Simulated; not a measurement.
# H2S4: single points with varied inputs

Aim: run H2S4 under a spread of inputs, and see what each costs and gives.

Method: the settings change from run to run; program: unnamed code, Gaussian basis.

**1. The molecule**

The geometry comes from an earlier relaxation with PBE0-D4/def2-SVP; it is a stationary point.

6 atoms, charge 0, spin multiplicity 1.

Atoms are counted from 1 here; the program's logs count them from 0.

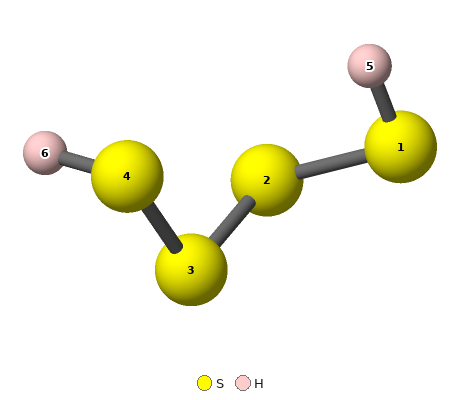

The structure; sulfur yellow, hydrogen pink; atoms are numbered from 1 in the order of the file.

Geometry (Å):

```
S     1.10994    1.52970    1.38011
S     1.38753    0.45355   -0.36626
S     0.56793   -1.42131   -0.04285
S    -1.47324   -1.22116   -0.34984
H    -0.11766    2.01856    1.07708
H    -1.47450   -1.35935   -1.69824
```

**2. revPBE0/def2-mTZVPP**

This run has D4 dispersion.

Contents of in.yaml:

```yaml
crystal:
  periodic: [false, false, false]
  atoms:
    - {symbol: S, position_ang: [1.109938, 1.529704, 1.380111]}
    - {symbol: S, position_ang: [1.387527, 0.453554, -0.366261]}
    - {symbol: S, position_ang: [0.567934, -1.421311, -0.042848]}
    - {symbol: S, position_ang: [-1.473240, -1.221159, -0.349840]}
    - {symbol: H, position_ang: [-0.117662, 2.018559, 1.077075]}
    - {symbol: H, position_ang: [-1.474496, -1.359347, -1.698237]}
basis:
  gaussian: {orbitals: def2-mTZVPP}
hamiltonian: {xc: {name: revPBE0}, dispersion: d4}
```

Started as:

```console
> dft run in.yaml --threads 4 --pin off --events-out ev --progress --plain --max-ram 3916MiB
```

The program printed:

```text
Functional definition: revPBE0
  name "revPBE0"
  cite "Zhang & Yang, Phys. Rev. Lett. 80, 890 (1998) doi:10.1103/PhysRevLett.80.890"
  cite "Adamo & Barone, J. Chem. Phys. 110, 6158 (1999) doi:10.1063/1.478522"
  cite "Perdew, Burke & Ernzerhof, Phys. Rev. Lett. 77, 3865 (1996) doi:10.1103/PhysRevLett.77.3865"
  parameter a = 0.25
  parameter kappa = 1.245
  parameter beta = 0.06672455060314922
  exchange = (1 - a)*pbe_x(kappa = kappa, mu = beta*pi^2/3) + a*exact_x
  correlation = pbe_c(beta = beta)
1132 factors; their error is unknown
mean field evaluation 1: about -43367.6785 eV, gradient 9.9e0 eV
mean field evaluation 2: about -43367.8035 eV, gradient 8.6e0 eV
mean field evaluation 4: about -43367.9885 eV, gradient 9.0e-1 eV
mean field evaluation 8: about -43368.2433 eV, gradient 2.8e-1 eV
mean field -43368.24327642 eV, -1593.7535443572 hartree, gradient 6.3e-5 eV, S^2 0.000000; 0 other end points of the search recorded, 0 dependent functions left out
reference -43368.24330707 eV, -1593.7535454836 hartree; 33, 33 occupied and 85, 85 virtual orbitals, 1132 factors
Total energy: -43368.77453844 eV, -1593.7730678766 hartree
```

Wall time 2.3 s (4 threads of Intel Xeon at 2.50GHz, shared host).

**3. B97/cc-pVTZ**

Changes to in.yaml since step 2:

```diff
@@ -10,3 +10,4 @@
 basis:
-  gaussian: {orbitals: def2-mTZVPP}
-hamiltonian: {xc: {name: revPBE0}, dispersion: d4}
+  gaussian: {orbitals: cc-pVTZ}
+hamiltonian: {xc: {name: B97}}
+output: {forces: true}
```

Launched as before.

The program printed:

```text
Functional definition: B97
  name "B97"
  cite "Becke, J. Chem. Phys. 107, 8554 (1997) doi:10.1063/1.475007"
  parameter cx = 0.1943
  parameter cx0 = 0.8094
  parameter cx1 = 0.5073
  parameter cx2 = 0.7481
  parameter css0 = 0.1737
  parameter css1 = 2.3487
  parameter css2 = -2.4868
  parameter cos0 = 0.9454
  parameter cos1 = 0.7471
  parameter cos2 = -4.5961
  exchange = spin_sum(e_x_unif_s*poly(b97_u_x, cx0, cx1, cx2)) + cx*exact_x
  correlation = spin_sum(e_c_pw_same_spin*poly(b97_u_same, css0, css1, css2))
      + integral(e_c_pw_opposite_spin*poly(b97_u_opposite, cos0, cos1, cos2))
1256 factors; their error is unknown
mean field evaluation 1: about -43370.4082 eV, gradient 1.2e1 eV
mean field evaluation 2: about -43370.4473 eV, gradient 1.2e1 eV
mean field evaluation 4: about -43370.8444 eV, gradient 9.6e-1 eV
mean field evaluation 8: about -43370.8738 eV, gradient 3.0e-2 eV
mean field evaluation 16: about -43370.8738 eV, gradient 3.1e-5 eV
mean field -43370.87380464 eV, -1593.8502144866 hartree, gradient 3.1e-5 eV, S^2 0.000000; 0 other end points of the search recorded, 0 dependent functions left out
the calculation of the forces begins
reference -43370.87382684 eV, -1593.8502153023 hartree; 33, 33 occupied and 131, 131 virtual orbitals, 1256 factors
Total energy: -43370.87382684 eV, -1593.8502153023 hartree
Atom 0 at     1.109938     1.529704     1.380111 Å, force    -0.093985     0.193213     0.139581 eV/Å
Atom 1 at     1.387527     0.453554    -0.366261 Å, force     0.141559     0.036309    -0.149149 eV/Å
Atom 2 at     0.567934    -1.421311    -0.042848 Å, force     0.096850    -0.170122     0.012799 eV/Å
Atom 3 at    -1.473240    -1.221159    -0.349840 Å, force    -0.210505    -0.060755    -0.140430 eV/Å
Atom 4 at    -0.117662     2.018559     1.077075 Å, force     0.088641    -0.004636     0.045610 eV/Å
Atom 5 at    -1.474496    -1.359347    -1.698237 Å, force    -0.022559     0.005991     0.091589 eV/Å
Dipole moment:    -0.223674     0.085304    -0.165887 e Å
```

Wall time 8.5 s (4 threads of Intel Xeon at 2.50GHz, shared host).

Largest force 0.260 eV/Å, dipole 1.40 D.

**4. r2SCAN/def2-SVPD**

This run has D4 dispersion, the search for lower states set to light.

Changes to in.yaml since step 3:

```diff
@@ -10,4 +10,5 @@
 basis:
-  gaussian: {orbitals: cc-pVTZ}
-hamiltonian: {xc: {name: B97}}
+  gaussian: {orbitals: def2-SVPD}
+hamiltonian: {xc: {name: r2SCAN}, dispersion: d4}
+scf: {lower_state_search: light}
 output: {forces: true}
```

Launched as before.

The program printed:

```text
Functional definition: r2SCAN
  name "r2SCAN"
  cite "Furness, Kaplan, Ning, Perdew & Sun, J. Phys. Chem. Lett. 11, 8208 (2020) doi:10.1021/acs.jpclett.0c02405"
  cite "Furness, Kaplan, Ning, Perdew & Sun, J. Phys. Chem. Lett. 11, 9248 (2020) doi:10.1021/acs.jpclett.0c03077"
  parent r2scan
  parameter k0 = 0.174
  parameter k1 = 0.065
  parameter a1 = 4.9479
  exchange = r2scan_x(k0 = k0, k1 = k1, a1 = a1)
  correlation = r2scan_c
1208 factors; their error is unknown
mean field evaluation 1: about -43358.0278 eV, gradient 1.2e1 eV
mean field evaluation 2: about -43358.0434 eV, gradient 1.3e1 eV
mean field evaluation 4: about -43358.5076 eV, gradient 1.1e0 eV
mean field evaluation 8: about -43358.4876 eV, gradient 2.1e-2 eV
mean field evaluation 16: about -43358.4876 eV, gradient 4.1e-5 eV
mean field -43358.48756684 eV, -1593.3950286430 hartree, gradient 4.1e-5 eV, S^2 0.000000; 0 other end points of the search recorded, 0 dependent functions left out
the calculation of the forces begins
reference -43358.48758830 eV, -1593.3950294318 hartree; 33, 33 occupied and 91, 91 virtual orbitals, 1208 factors
Total energy: -43358.53922451 eV, -1593.3969270272 hartree
Atom 0 at     1.109938     1.529704     1.380111 Å, force     0.029458     0.108190     0.177436 eV/Å
Atom 1 at     1.387527     0.453554    -0.366261 Å, force     0.096849     0.038236    -0.152250 eV/Å
Atom 2 at     0.567934    -1.421311    -0.042848 Å, force     0.102333    -0.149389     0.010687 eV/Å
Atom 3 at    -1.473240    -1.221159    -0.349840 Å, force    -0.205224    -0.014815     0.020836 eV/Å
Atom 4 at    -0.117662     2.018559     1.077075 Å, force    -0.032713     0.023273    -0.017033 eV/Å
Atom 5 at    -1.474496    -1.359347    -1.698237 Å, force     0.009297    -0.005494    -0.039677 eV/Å
Dipole moment:    -0.238100     0.090496    -0.163156 e Å
```

Run time: 4.4 s. Hardware: 4 threads of Intel Xeon at 2.50GHz, shared host.

Largest force 0.210 eV/Å, dipole 1.45 D.

**5. r2SCANh/cc-pVTZ**

This run has charge +1, multiplicity 2, atoms shaken by 0.08 Å.

Contents of in.yaml:

```yaml
crystal:
  periodic: [false, false, false]
  atoms:
    - {symbol: S, position_ang: [1.139478, 1.363724, 1.241893]}
    - {symbol: S, position_ang: [1.446531, 0.493597, -0.485625]}
    - {symbol: S, position_ang: [0.571189, -1.463138, -0.055493]}
    - {symbol: S, position_ang: [-1.555358, -1.197472, -0.341681]}
    - {symbol: H, position_ang: [-0.035246, 2.015470, 1.098202]}
    - {symbol: H, position_ang: [-1.570037, -1.227116, -1.752458]}
basis:
  gaussian: {orbitals: cc-pVTZ}
total_charge: 1
magnetization: {spin_polarized: true, initial_magnetization: 1}
hamiltonian: {xc: {name: r2SCANh}}
```

Same command.

The program printed:

```text
Functional definition: r2SCANh
  name "r2SCANh"
  cite "Bursch, Neugebauer, Ehlert & Grimme, J. Chem. Phys. 156, 134105 (2022) doi:10.1063/5.0086040"
  cite "Furness, Kaplan, Ning, Perdew & Sun, J. Phys. Chem. Lett. 11, 8208 (2020) doi:10.1021/acs.jpclett.0c02405"
  cite "Furness, Kaplan, Ning, Perdew & Sun, J. Phys. Chem. Lett. 11, 9248 (2020) doi:10.1021/acs.jpclett.0c03077"
  parent r2scan
  parameter a = 0.1
  parameter k0 = 0.174
  parameter k1 = 0.065
  parameter a1 = 4.9479
  exchange = (1 - a)*r2scan_x(k0 = k0, k1 = k1, a1 = a1) + a*exact_x
  correlation = r2scan_c
1192 factors; their error is unknown
mean field evaluation 1: about -43362.8726 eV, gradient 1.5e1 eV
mean field evaluation 2: about -43361.9340 eV, gradient 1.9e1 eV
mean field evaluation 4: about -43364.1104 eV, gradient 2.6e0 eV
mean field evaluation 8: about -43364.1581 eV, gradient 2.3e-1 eV
mean field evaluation 16: about -43364.1364 eV, gradient 2.6e-3 eV
mean field evaluation 32: about -43364.1248 eV, gradient 1.0e0 eV
mean field -43364.13644724 eV, -1593.6026211689 hartree, gradient 3.7e-5 eV, S^2 0.761043; 6 other end points of the search recorded, 0 dependent functions left out
reference -43364.13645800 eV, -1593.6026215641 hartree; 33, 32 occupied and 131, 132 virtual orbitals, 1192 factors
Total energy: -43364.13645800 eV, -1593.6026215641 hartree
```

Wall time 25 s (4 threads of Intel Xeon at 2.50GHz, shared host); peak memory 0.7 GiB.

⟨S²⟩ 0.761.

**6. All runs side by side**

```csv
level,charge,multiplicity,geometry,functions,energy (eV),time
revPBE0/def2-mTZVPP,0,1,relaxed,118,-43368.775,2.3 s
B97/cc-pVTZ,0,1,relaxed,164,-43370.874,8.5 s
r2SCAN/def2-SVPD,0,1,relaxed,124,-43358.539,4.4 s
r2SCANh/cc-pVTZ,1,2,shaken,164,-43364.136,25 s
```

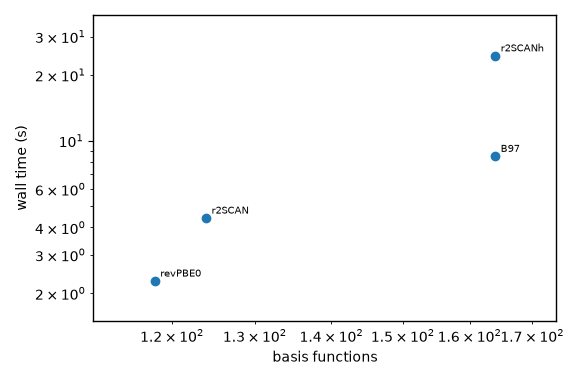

Wall time against the number of basis functions (shared host).

**7. Results**

```
                                         quantity                       value
                                             runs                           4
                                         quickest  revPBE0/def2-mTZVPP, 2.3 s
                                          slowest       r2SCANh/cc-pVTZ, 25 s
spread of total energies, same state and geometry                     12.3 eV
                  dipole, same state and geometry              1.40 to 1.45 D
```

In words: Run time spans a factor of 11, from revPBE0/def2-mTZVPP to r2SCANh/cc-pVTZ. The jobs differ in tasks and options as well as level. The totals spread over 12 eV; they can't be compared across methods or bases. At the PBE0-D4/def2-SVP geometry and in the same state, runs without warnings or point charges leave forces up to 0.26 eV/Å (B97/cc-pVTZ).
